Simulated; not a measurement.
# GaPH4: a spread of methods and bases

Aim: run GaPH4 under a spread of inputs, and see what each costs and gives.

The runs use an electronic-structure code, Gaussian basis; the settings change from run to run.

## (1) The geometry

The geometry comes from an earlier relaxation with PBE0-D4 in a triple-zeta def2 set; it is a stationary point.

6 atoms, charge 0, spin multiplicity 1.

Atoms are counted from 1 here; the program's logs count them from 0.

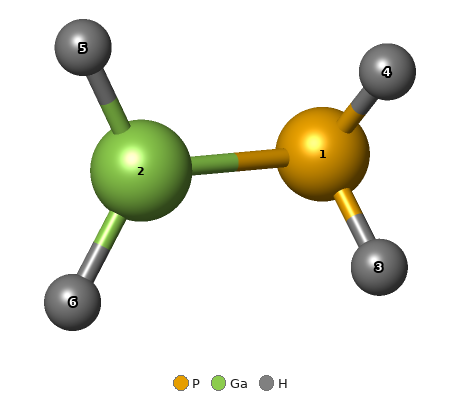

The geometry (phosphorus amber, gallium green, hydrogen grey); atoms are numbered from 1 in the order of the file.

As a file:

```xyz
6
GaH4P
P    -0.6767   -1.2211   -0.0108
Ga   -0.0068    0.9881   -0.0333
H     0.1076   -1.5861    1.1136
H     0.2663   -1.6558   -0.9775
H     0.2586    1.6921   -1.4097
H     0.0510    1.7828    1.3177
```

## (2) revPBE0/def2-mTZVP

This run has atoms shaken by 0.15 Å, a grid of angular degree 47, the search for lower states set to full.

The input, in.yaml:

```yaml
crystal:
  periodic: [false, false, false]
  atoms:
    - {symbol: P, position_ang: [-0.645747, -1.292322, 0.145104]}
    - {symbol: Ga, position_ang: [0.070244, 0.914858, -0.187775]}
    - {symbol: H, position_ang: [0.259933, -1.771267, 0.959383]}
    - {symbol: H, position_ang: [0.265744, -1.856262, -1.162447]}
    - {symbol: H, position_ang: [0.223179, 1.695761, -1.414047]}
    - {symbol: H, position_ang: [0.088383, 1.846526, 1.582680]}
basis:
  gaussian: {orbitals: def2-mTZVP, final_grid: {core_spheres: 20, valence_spheres: 16, degree: 47}}
hamiltonian: {xc: {name: revPBE0}}
scf: {lower_state_search: full}
output: {forces: true}
```

Launch:

```sh
$ dft run in.yaml --threads 2 --pin off --events-out ev --progress --plain --max-ram 4352MiB
```

Log:

```text
Functional definition: revPBE0
  name "revPBE0"
  cite "Zhang & Yang, Phys. Rev. Lett. 80, 890 (1998) doi:10.1103/PhysRevLett.80.890"
  cite "Adamo & Barone, J. Chem. Phys. 110, 6158 (1999) doi:10.1063/1.478522"
  cite "Perdew, Burke & Ernzerhof, Phys. Rev. Lett. 77, 3865 (1996) doi:10.1103/PhysRevLett.77.3865"
  parameter a = 0.25
  parameter kappa = 1.245
  parameter beta = 0.06672455060314922
  exchange = (1 - a)*pbe_x(kappa = kappa, mu = beta*pi^2/3) + a*exact_x
  correlation = pbe_c(beta = beta)
650 factors; integrals over basis functions are off by at most 7.1e-4 eV
mean field evaluation 1: about -61723.7076 eV, gradient 2.4e1 eV
mean field evaluation 2: about -61723.7059 eV, gradient 2.4e1 eV
mean field evaluation 4: about -61724.7365 eV, gradient 2.0e0 eV
mean field evaluation 8: about -61724.7458 eV, gradient 3.4e-2 eV
mean field -61724.74577543 eV, -2268.3425687117 hartree, gradient 4.7e-5 eV, S^2 0.000000; 0 other end points of the search recorded, 0 dependent functions left out
the calculation of the forces begins
reference -61724.74581234 eV, -2268.3425700683 hartree; 25, 25 occupied and 45, 45 virtual orbitals, 650 factors
Total energy: -61724.74581234 eV, -2268.3425700683 hartree
Atom 0 at    -0.645747    -1.292322     0.145104 Å, force    -0.382692     0.048554    -4.764900 eV/Å
Atom 1 at     0.070244     0.914858    -0.187775 Å, force    -0.313991    -0.050400     4.344954 eV/Å
Atom 2 at     0.259933    -1.771267     0.959383 Å, force     2.180396    -0.759591     2.218743 eV/Å
Atom 3 at     0.265744    -1.856262    -1.162447 Å, force    -1.768665     0.915439     2.139814 eV/Å
Atom 4 at     0.223179     1.695761    -1.414047 Å, force     0.215923     0.924709    -1.663348 eV/Å
Atom 5 at     0.088383     1.846526     1.582680 Å, force     0.069030    -1.078712    -2.275264 eV/Å
Dipole moment:     0.195864    -0.062912    -0.235053 e Å
```

Run time: 2.6 s. Hardware: 2 threads of Arm Neoverse N1, shared host.

Largest force 4.780 eV/Å, dipole 1.50 D.

## (3) wPBEh/def2-TZVPD

The input, in.yaml:

```yaml
crystal:
  periodic: [false, false, false]
  atoms:
    - {symbol: P, position_ang: [-0.676671, -1.221053, -0.010807]}
    - {symbol: Ga, position_ang: [-0.006759, 0.988110, -0.033346]}
    - {symbol: H, position_ang: [0.107576, -1.586095, 1.113617]}
    - {symbol: H, position_ang: [0.266274, -1.655768, -0.977506]}
    - {symbol: H, position_ang: [0.258557, 1.692057, -1.409690]}
    - {symbol: H, position_ang: [0.051023, 1.782759, 1.317731]}
basis:
  gaussian: {orbitals: def2-TZVPD}
hamiltonian: {xc: {name: wPBEh}}
output: {forces: true}
```

Same command.

Log, cut to the lines that bear on the results:

```text
Functional definition: wPBEh
  name "wPBEh"
  cite "Heyd, Scuseria & Ernzerhof, J. Chem. Phys. 118, 8207 (2003) doi:10.1063/1.1564060"
  cite "Krukau, Vydrov, Izmaylov & Scuseria, J. Chem. Phys. 125, 224106 (2006) doi:10.1063/1.2404663"
  cite "Heyd & Scuseria, J. Chem. Phys. 120, 7274 (2004) doi:10.1063/1.1668634"
  cite "Ernzerhof & Perdew, J. Chem. Phys. 109, 3313 (1998) doi:10.1063/1.476928"
  cite "Perdew, Burke & Ernzerhof, Phys. Rev. Lett. 77, 3865 (1996) doi:10.1103/PhysRevLett.77.3865"
  parent pbe
[...]
920 factors; their error is unknown
132 factors; integrals over basis functions are off by at most 9.8e-7 eV
[...]
mean field -61721.84194812 eV, -2268.2358550264 hartree, gradient 6.8e-5 eV, S^2 0.000000; 0 other end points of the search recorded, 0 dependent functions left out
[...]
reference -61721.84199333 eV, -2268.2358566876 hartree; 25, 25 occupied and 108, 108 virtual orbitals, 920 factors
Total energy: -61721.84199333 eV, -2268.2358566876 hartree
Atom 0 at    -0.676671    -1.221053    -0.010807 Å, force    -0.004947    -0.006895    -0.000046 eV/Å
Atom 1 at    -0.006759     0.988110    -0.033346 Å, force     0.006403     0.009120    -0.000144 eV/Å
Atom 2 at     0.107576    -1.586095     1.113617 Å, force     0.000821    -0.003111     0.000185 eV/Å
Atom 3 at     0.266274    -1.655768    -0.977506 Å, force     0.000892    -0.002864     0.000197 eV/Å
Atom 4 at     0.258557     1.692057    -1.409690 Å, force    -0.001746     0.001928     0.001802 eV/Å
Atom 5 at     0.051023     1.782759     1.317731 Å, force    -0.001423     0.001822    -0.001994 eV/Å
Dipole moment:     0.132715     0.028868     0.009114 e Å
```

It took 4.9 s on 2 threads of Arm Neoverse N1, shared host.

Largest force 0.011 eV/Å, dipole 0.65 D.

## (4) BHLYP/6-31G

Options: a grid of angular degree 47.

Changes to in.yaml since step 3:

```diff
@@ -10,4 +10,3 @@
 basis:
-  gaussian: {orbitals: def2-TZVPD}
-hamiltonian: {xc: {name: wPBEh}}
-output: {forces: true}
+  gaussian: {orbitals: 6-31G, final_grid: {core_spheres: 20, valence_spheres: 16, degree: 47}}
+hamiltonian: {xc: {name: BHLYP}}
```

The command is unchanged.

Log:

```text
Functional definition: BHLYP
  name "BHLYP"
  cite "Becke, J. Chem. Phys. 98, 1372 (1993) doi:10.1063/1.464304"
  cite "Becke, Phys. Rev. A 38, 3098 (1988) doi:10.1103/PhysRevA.38.3098"
  cite "Lee, Yang & Parr, Phys. Rev. B 37, 785 (1988) doi:10.1103/PhysRevB.37.785"
  parameter a = 0.5
  exchange = (1 - a)*b88_x + a*exact_x
  correlation = lyp_c
518 factors; integrals over basis functions are off by at most 6.3e-4 eV
mean field evaluation 1: about -61719.2898 eV, gradient 1.4e1 eV
mean field evaluation 2: about -61719.6032 eV, gradient 1.1e1 eV
mean field evaluation 4: about -61719.8510 eV, gradient 3.8e-1 eV
mean field evaluation 8: about -61719.9065 eV, gradient 1.4e-2 eV
mean field -61719.90654141 eV, -2268.1647301416 hartree, gradient 8.3e-5 eV, S^2 0.000000; 0 other end points of the search recorded, 0 dependent functions left out
reference -61719.90670817 eV, -2268.1647362698 hartree; 25, 25 occupied and 25, 25 virtual orbitals, 518 factors
Total energy: -61719.90670817 eV, -2268.1647362698 hartree
```

Run time: 2.1 s. Hardware: 2 threads of Arm Neoverse N1, shared host.

## (5) BCCD(T)/cc-pVTZ

Set apart from the defaults: charge -1, multiplicity 2, coordinates scaled by 0.96, relativity set to scalar.

The input, in.yaml:

```yaml
crystal:
  periodic: [false, false, false]
  atoms:
    - {symbol: P, position_ang: [-0.649604, -1.172211, -0.010374]}
    - {symbol: Ga, position_ang: [-0.006489, 0.948586, -0.032012]}
    - {symbol: H, position_ang: [0.103273, -1.522651, 1.069072]}
    - {symbol: H, position_ang: [0.255623, -1.589538, -0.938406]}
    - {symbol: H, position_ang: [0.248214, 1.624374, -1.353302]}
    - {symbol: H, position_ang: [0.048982, 1.711449, 1.265022]}
basis:
  gaussian: {orbitals: cc-pVTZ}
total_charge: -1
magnetization: {spin_polarized: true, initial_magnetization: 1}
hamiltonian: {xc: {name: HF}, pseudopotentials: {relativity: scalar}}
correlation: {method: bccd_t}
```

The command is unchanged.

Log, cut to the lines that bear on the results:

```text
Functional definition: HF
  name "HF"
  cite "Fock, Z. Phys. 61, 126 (1930) doi:10.1007/BF01340294"
  parent pbe
[...]
776 factors; integrals over basis functions are off by at most 8.6e-4 eV
[...]
mean field -62099.07598488 eV, -2282.0989501790 hartree, gradient 3.7e-6 eV, S^2 0.763164; 1 other end points of the search recorded, 0 dependent functions left out
determinant -62099.07598488 eV, -2282.0989501790 hartree, with singles and doubles -62109.67111079 eV, -2282.4883138746 hartree
determinant -62096.82947755 eV, -2282.0163925572 hartree, with singles and doubles -62107.49949916 eV, -2282.4085086188 hartree
14 core orbitals not correlated: weight in the atoms' cores, before any rotation towards them, 1.000 or more for the frozen orbitals, at most 0.000 for the correlated occupied ones
reference -62099.07598488 eV, -2282.0989501790 hartree; 12, 11 occupied and 107, 108 virtual orbitals, 776 factors
second order -9.52003583 eV of doubles, -0.00000000 eV of singles
cycle   1  -10.40370395 eV  change   -5.8e-1 eV  update   2.4e-2
[...]
cycle  10  -10.41537159 eV  change   -4.5e-7 eV  update   8.9e-6
perturbative correction -0.55094369 eV, -0.0202468070 hartree
Total energy: -62110.04230016 eV, -2282.5019548320 hartree
Relativity: scalar
```

Run time: 96 s. Hardware: 2 threads of Arm Neoverse N1, shared host; peak memory 1.8 GiB.

⟨S²⟩ 0.763.

## (6) BHLYP/def2-TZVPD

This run has D4 dispersion, high accuracy.

The input, in.yaml:

```yaml
crystal:
  periodic: [false, false, false]
  atoms:
    - {symbol: P, position_ang: [-0.676671, -1.221053, -0.010807]}
    - {symbol: Ga, position_ang: [-0.006759, 0.988110, -0.033346]}
    - {symbol: H, position_ang: [0.107576, -1.586095, 1.113617]}
    - {symbol: H, position_ang: [0.266274, -1.655768, -0.977506]}
    - {symbol: H, position_ang: [0.258557, 1.692057, -1.409690]}
    - {symbol: H, position_ang: [0.051023, 1.782759, 1.317731]}
basis:
  gaussian: {orbitals: def2-TZVPD}
hamiltonian: {xc: {name: BHLYP}, dispersion: d4}
accuracy: high
```

The command is unchanged.

Log:

```text
Functional definition: BHLYP
  name "BHLYP"
  cite "Becke, J. Chem. Phys. 98, 1372 (1993) doi:10.1063/1.464304"
  cite "Becke, Phys. Rev. A 38, 3098 (1988) doi:10.1103/PhysRevA.38.3098"
  cite "Lee, Yang & Parr, Phys. Rev. B 37, 785 (1988) doi:10.1103/PhysRevB.37.785"
  parameter a = 0.5
  exchange = (1 - a)*b88_x + a*exact_x
  correlation = lyp_c
2209 factors; integrals over basis functions are off by at most 4.3e-9 eV
mean field evaluation 1: about -61730.3748 eV, gradient 1.8e1 eV
mean field evaluation 2: about -61730.6846 eV, gradient 1.8e1 eV
mean field evaluation 4: about -61731.0461 eV, gradient 7.2e-1 eV
mean field evaluation 8: about -61731.1376 eV, gradient 7.9e-2 eV
mean field evaluation 16: about -61731.1376 eV, gradient 5.6e-5 eV
mean field -61731.13763915 eV, -2268.5774653708 hartree, gradient 2.5e-8 eV, S^2 0.000000; 0 other end points of the search recorded, 0 dependent functions left out
reference -61731.13766652 eV, -2268.5774663768 hartree; 25, 25 occupied and 108, 108 virtual orbitals, 2209 factors
Total energy: -61731.29006856 eV, -2268.5830670483 hartree
```

Run time: 12 s. Hardware: 2 threads of Arm Neoverse N1, shared host; peak memory 0.5 GiB.

## (7) BCCD(T)/cc-pVTZ

Options: charge +1, multiplicity 2, coordinates scaled by 1.05, correlated electrons set to outside_noble_gas, high accuracy.

The input, in.yaml:

```yaml
crystal:
  periodic: [false, false, false]
  atoms:
    - {symbol: P, position_ang: [-0.710504, -1.282106, -0.011347]}
    - {symbol: Ga, position_ang: [-0.007097, 1.037516, -0.035013]}
    - {symbol: H, position_ang: [0.112955, -1.665399, 1.169298]}
    - {symbol: H, position_ang: [0.279588, -1.738557, -1.026381]}
    - {symbol: H, position_ang: [0.271485, 1.776660, -1.480174]}
    - {symbol: H, position_ang: [0.053574, 1.871897, 1.383617]}
basis:
  gaussian: {orbitals: cc-pVTZ}
total_charge: 1
magnetization: {spin_polarized: true, initial_magnetization: 1}
hamiltonian: {xc: {name: HF}}
correlation: {method: bccd_t, electrons: outside_noble_gas}
accuracy: high
```

Launched as before.

Log, cut to the lines that bear on the results:

```text
Functional definition: HF
  name "HF"
  cite "Fock, Z. Phys. 61, 126 (1930) doi:10.1007/BF01340294"
  parent pbe
[...]
2231 factors; integrals over basis functions are off by at most 4.1e-9 eV
[...]
mean field -61662.25176112 eV, -2266.0459560458 hartree, gradient 2.5e-8 eV, S^2 0.773689; 4 other end points of the search recorded, 0 dependent functions left out
determinant -61662.25176112 eV, -2266.0459560458 hartree, with singles and doubles -61669.15363195 eV, -2266.2995951206 hartree
determinant -61660.27748047 eV, -2265.9734025700 hartree, with singles and doubles -61667.35743321 eV, -2266.2335860344 hartree
determinant -61660.19707808 eV, -2265.9704478367 hartree, with singles and doubles -61667.30127343 eV, -2266.2315222005 hartree
19 core orbitals not correlated: weight in the atoms' cores, before any rotation towards them, 0.998 or more for the frozen orbitals, at most 0.002 for the correlated occupied ones
reference -61662.25176112 eV, -2266.0459560458 hartree; 6, 5 occupied and 108, 109 virtual orbitals, 2231 factors
second order -5.56606415 eV of doubles, -0.00000000 eV of singles
cycle   1  -6.72378297 eV  change   -4.2e-1 eV  update   2.4e-2
[...]
cycle  24  -6.73709933 eV  change   1.1e-11 eV  update  8.8e-10
perturbative correction -0.23606659 eV, -0.0086752872 hartree
Total energy: -61669.22492704 eV, -2266.3022151667 hartree
```

Run time: 1.9 min. Hardware: 2 threads of Arm Neoverse N1, shared host; peak memory 3.4 GiB.

⟨S²⟩ 0.774.

## (8) RPA/6-31G

Options: charge -1, multiplicity 2, correlated electrons set to all, the search for lower states set to full.

The input, in.yaml:

```yaml
crystal:
  periodic: [false, false, false]
  atoms:
    - {symbol: P, position_ang: [-0.676671, -1.221053, -0.010807]}
    - {symbol: Ga, position_ang: [-0.006759, 0.988110, -0.033346]}
    - {symbol: H, position_ang: [0.107576, -1.586095, 1.113617]}
    - {symbol: H, position_ang: [0.266274, -1.655768, -0.977506]}
    - {symbol: H, position_ang: [0.258557, 1.692057, -1.409690]}
    - {symbol: H, position_ang: [0.051023, 1.782759, 1.317731]}
basis:
  gaussian: {orbitals: 6-31G}
total_charge: -1
magnetization: {spin_polarized: true, initial_magnetization: 1}
hamiltonian: {xc: {name: PBE}}
correlation: {method: rpa, electrons: all}
scf: {lower_state_search: full}
```

The command is unchanged.

Log:

```text
Functional definition: PBE
  name "PBE"
  cite "Perdew, Burke & Ernzerhof, Phys. Rev. Lett. 77, 3865 (1996) doi:10.1103/PhysRevLett.77.3865"
  parent pbe
  parameter kappa = 0.804
  parameter beta = 0.06672455060314922
  exchange = pbe_x(kappa = kappa, mu = beta*pi^2/3)
  correlation = pbe_c(beta = beta)
518 factors; integrals over basis functions are off by at most 6.3e-4 eV
mean field evaluation 1: about -61707.0738 eV, gradient 1.7e1 eV
mean field evaluation 2: about -61707.0674 eV, gradient 1.7e1 eV
mean field evaluation 4: about -61708.0697 eV, gradient 1.4e0 eV
mean field evaluation 8: about -61708.0846 eV, gradient 2.8e-2 eV
mean field evaluation 16: about -61708.0846 eV, gradient 6.6e-6 eV
mean field evaluation 32: about -61708.0846 eV, gradient 4.7e-3 eV
mean field -61708.08460103 eV, -2267.7302818458 hartree, gradient 6.6e-6 eV, S^2 0.752125; 2 other end points of the search recorded, 0 dependent functions left out
reference -61657.29602915 eV, -2265.8638362551 hartree; 26, 25 occupied and 24, 25 virtual orbitals, 518 factors
Total energy: -61670.48878715 eV, -2266.3486611693 hartree
```

Wall time 3.3 s (2 threads of Arm Neoverse N1, shared host).

⟨S²⟩ 0.752.

## (9) BLYP/def2-TZVPD

Options: multiplicity 3, density fitting with cc-pVTZ-jkfit, D4 dispersion.

Changes to in.yaml since step 8:

```diff
@@ -10,7 +10,5 @@
 basis:
-  gaussian: {orbitals: 6-31G}
-total_charge: -1
-magnetization: {spin_polarized: true, initial_magnetization: 1}
-hamiltonian: {xc: {name: PBE}}
-correlation: {method: rpa, electrons: all}
-scf: {lower_state_search: full}
+  gaussian: {orbitals: def2-TZVPD, fitting: {mean_field: cc-pVTZ-jkfit}}
+magnetization: {spin_polarized: true, initial_magnetization: 2}
+hamiltonian: {xc: {name: BLYP}, dispersion: d4}
+output: {forces: true}
```

Same command.

Log, cut to the lines that bear on the results:

```text
Functional definition: BLYP
  name "BLYP"
  cite "Becke, Phys. Rev. A 38, 3098 (1988) doi:10.1103/PhysRevA.38.3098"
  cite "Lee, Yang & Parr, Phys. Rev. B 37, 785 (1988) doi:10.1103/PhysRevB.37.785"
[...]
448 factors; integrals over basis functions are off by at most 2.5e-1 eV
[...]
mean field -61729.80235618 eV, -2268.5283946267 hartree, gradient 2.0e-5 eV, S^2 2.003547; 6 other end points of the search recorded, 0 dependent functions left out
[...]
reference -61729.80269577 eV, -2268.5284071063 hartree; 26, 24 occupied and 107, 109 virtual orbitals, 448 factors
Total energy: -61730.03231532 eV, -2268.5368454694 hartree
Atom 0 at    -0.676671    -1.221053    -0.010807 Å, force    -0.127568    -0.342387     0.001561 eV/Å
Atom 1 at    -0.006759     0.988110    -0.033346 Å, force     0.656061     2.165606    -0.021931 eV/Å
Atom 2 at     0.107576    -1.586095     1.113617 Å, force    -0.017334    -0.490215     0.211273 eV/Å
Atom 3 at     0.266274    -1.655768    -0.977506 Å, force     0.012244    -0.503000    -0.178579 eV/Å
Atom 4 at     0.258557     1.692057    -1.409690 Å, force    -0.232657    -0.427771    -0.388192 eV/Å
Atom 5 at     0.051023     1.782759     1.317731 Å, force    -0.290747    -0.402235     0.375867 eV/Å
Dipole moment:    -0.108769    -0.702280     0.015043 e Å
```

Run time: 11 s. Hardware: 2 threads of Arm Neoverse N1, shared host.

Largest force 2.263 eV/Å, dipole 3.41 D, ⟨S²⟩ 2.004.

## (10) PBE0-DH/STO-3G

Set apart from the defaults: charge +1, multiplicity 2, atoms shaken by 0.15 Å, a grid of angular degree 23.

The input, in.yaml:

```yaml
crystal:
  periodic: [false, false, false]
  atoms:
    - {symbol: P, position_ang: [-0.822355, -1.203518, 0.064153]}
    - {symbol: Ga, position_ang: [-0.147885, 0.752020, -0.052118]}
    - {symbol: H, position_ang: [0.280577, -1.724002, 1.307148]}
    - {symbol: H, position_ang: [0.309572, -1.630537, -1.185022]}
    - {symbol: H, position_ang: [0.335419, 1.658574, -1.465675]}
    - {symbol: H, position_ang: [0.228382, 1.815066, 0.955309]}
basis:
  gaussian: {orbitals: STO-3G, final_grid: {core_spheres: 8, valence_spheres: 7, degree: 23}}
total_charge: 1
magnetization: {spin_polarized: true, initial_magnetization: 1}
hamiltonian: {xc: {name: PBE0-DH}}
output: {forces: true}
```

The command is unchanged.

Log, cut to the lines that bear on the results:

```text
Functional definition: PBE0-DH
  name "PBE0-DH"
  cite "Brémond & Adamo, J. Chem. Phys. 135, 024106 (2011) doi:10.1063/1.3604569"
  cite "Perdew, Burke & Ernzerhof, Phys. Rev. Lett. 77, 3865 (1996) doi:10.1103/PhysRevLett.77.3865"
[...]
328 factors; integrals over basis functions are off by at most 7.5e-5 eV
[...]
mean field -60991.17597509 eV, -2241.3843757806 hartree, gradient 2.4e-6 eV, S^2 0.754065; 7 other end points of the search recorded, 0 dependent functions left out
14 core orbitals not correlated: weight in the atoms' cores, before any rotation towards them, 0.999 or more for the frozen orbitals, at most 0.000 for the correlated occupied ones
reference -60991.17598345 eV, -2241.3843760879 hartree; 11, 10 occupied and 6, 7 virtual orbitals, 328 factors
second order -3.96515052 eV of doubles, -0.00000000 eV of singles
[...]
Total energy: -60991.67162727 eV, -2241.4025906622 hartree
Atom 0 at    -0.822355    -1.203518     0.064153 Å, force     4.926745    -6.219635     0.073944 eV/Å
Atom 1 at    -0.147885     0.752020    -0.052118 Å, force     3.178658     5.363211    -2.503634 eV/Å
Atom 2 at     0.280577    -1.724002     1.307148 Å, force    -3.202918     1.700863    -3.171868 eV/Å
Atom 3 at     0.309572    -1.630537    -1.185022 Å, force    -3.263980     1.212255     3.194393 eV/Å
Atom 4 at     0.335419     1.658574    -1.465675 Å, force    -1.204035    -1.729653     2.084665 eV/Å
Atom 5 at     0.228382     1.815066     0.955309 Å, force    -0.434470    -0.327041     0.322500 eV/Å
Dipole moment:     0.129295    -0.297392    -0.006381 e Å
```

It took 6.5 s on 2 threads of Arm Neoverse N1, shared host.

Largest force 7.935 eV/Å, ⟨S²⟩ 0.754.

## (11) The runs in one table

```csv
level,charge,multiplicity,geometry,functions,energy (eV),time
revPBE0/def2-mTZVP,0,1,shaken,70,-61724.746,2.6 s
wPBEh/def2-TZVPD,0,1,relaxed,133,-61721.842,4.9 s
BHLYP/6-31G,0,1,relaxed,50,-61719.907,2.1 s
BCCD(T)/cc-pVTZ,-1,2,scaled,133,-62110.042,96 s
BHLYP/def2-TZVPD,0,1,relaxed,133,-61731.290,12 s
BCCD(T)/cc-pVTZ,1,2,scaled,133,-61669.225,1.9 min
RPA/6-31G,-1,2,relaxed,50,-61670.489,3.3 s
BLYP/def2-TZVPD,0,3,relaxed,133,-61730.032,11 s
PBE0-DH/STO-3G,1,2,shaken,31,-60991.672,6.5 s
```

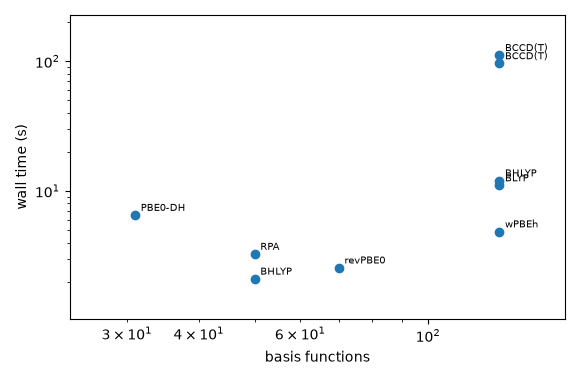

Wall time against the number of basis functions (shared host).

## (12) Results

```
                                         quantity                     value
                                             runs                         9
                                         quickest        BHLYP/6-31G, 2.1 s
                                          slowest  BCCD(T)/cc-pVTZ, 1.9 min
spread of total energies, same state and geometry                   11.4 eV
```

What this shows: Run time spans a factor of 53, from BHLYP/6-31G to BCCD(T)/cc-pVTZ. The jobs differ in tasks and options as well as level. The totals spread over 11 eV; they can't be compared across methods or bases. At the PBE0-D4/def2-TZVP geometry and in the same state, runs without warnings or point charges leave forces up to 0.01 eV/Å (wPBEh/def2-TZVPD), against 4.8 eV/Å where the atoms were moved.
